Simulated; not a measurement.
# InAs (F-43m): free strain along [001] against strain, fitted and tested on a withheld row

The database entry behind the starting cell differs from later determinations by our own check (about 0.4 % short), so it need not match the best structure at ambient conditions.

System: InAs (F-43m), 1 As and 1 In in the cell. From the study “InAs (F-43m) under biaxial strain in the (001) plane”.

Method: DFT LDA, scalar-relativistic, plane waves, PAW; PAW set soft_1. Settings shared by all rows: cutoff 420 eV, 12×12×12 k-mesh, Gaussian occupations. The PAW files were made for PBE; the program adapts parts of them to the functional of the run, but their partial waves stay those of PBE, an approximation that was not tested in this session. Only the zone centre was solved, so an instability at another wavevector cannot show here. The k mesh is shifted off Γ, so the gap on the mesh misses a band edge that lies there. The shift also lowers the symmetry that the program can use, which splits degenerate modes slightly; labels are left out.

Stress is positive in compression; energies are extrapolated to zero smearing, and E0 is that at rest; the edges not held and the atoms are relaxed in each cell; all runs use 12×12×12 k points and Gaussian smearing of 0.015 eV.

Computed values, one withheld:

```csv
strain (%),free strain along [001] (%)
-4,?
-3,3.330
-2,2.234
-1,1.125
0,0.000
1,-1.138
2,-2.303
3,-3.487
4,-4.708
```

**Question.** Fit the rows given and predict the free strain along [001] at strain = -4 %.

**Law.** A free edge answers a strain in proportion at first, so a cubic holds the ratio and its change. In symbols, y = c0 + c1 x + c2 x² + c3 x³, both in %, with free strain along [001] in %.

**Fit.** Least squares on 8 rows gives c0 = 0.0017965, c1 = -1.13099, c2 = -0.0090195 and c3 = -6.3384e-4.

```csv
strain (%),computed,fit,computed − fit
-3,3.330,3.3307,-0.0007
-2,2.234,2.2328,0.0012
-1,1.125,1.1244,0.0006
0,0.000,0.0018,-0.0018
1,-1.138,-1.1388,0.0008
2,-2.303,-2.3013,-0.0017
3,-3.487,-3.4895,0.0025
4,-4.708,-4.7070,-0.0010
```

At zero strain the ratio is −c1 = 1.13, which for a (001) plane of a cubic crystal is 2 C12/C11.

**Prediction.** At strain = -4 % the law predicts 4.4220 %. The computed value is 4.416 %, 0.0060 below the prediction (0.1 % of it). The row lies beyond the fitted rows, so this is an extrapolation. The miss is 4.2 times the rms residual of the fit, 0.0014.

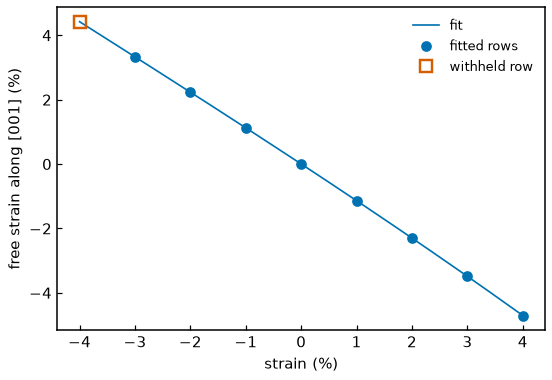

The rows, the fitted law and the withheld row.

Measured cost of this study's runs, whether or not they are used above (LDA, InAs, 2 atoms, k-mesh 12×12×12, cutoff 420 eV), all on 4 threads of Arm Neoverse V1, shared host:

| run | runs | wall time |
| --- | --- | --- |
| cell relaxation | 10 | 8.9 to 54 s each |
| DFPT phonons | 9 | 41 s to 1.9 min each |

[Logs are printed without paths, hosts, clocks, repeated set-up lines and the standing remarks that a program may print on its own settings, such as how far it seeks lower states.]

[Hosts, paths, dates, database ids (printed as entryN), source tags and the programs' standing remarks are cut or masked in the printed files.]
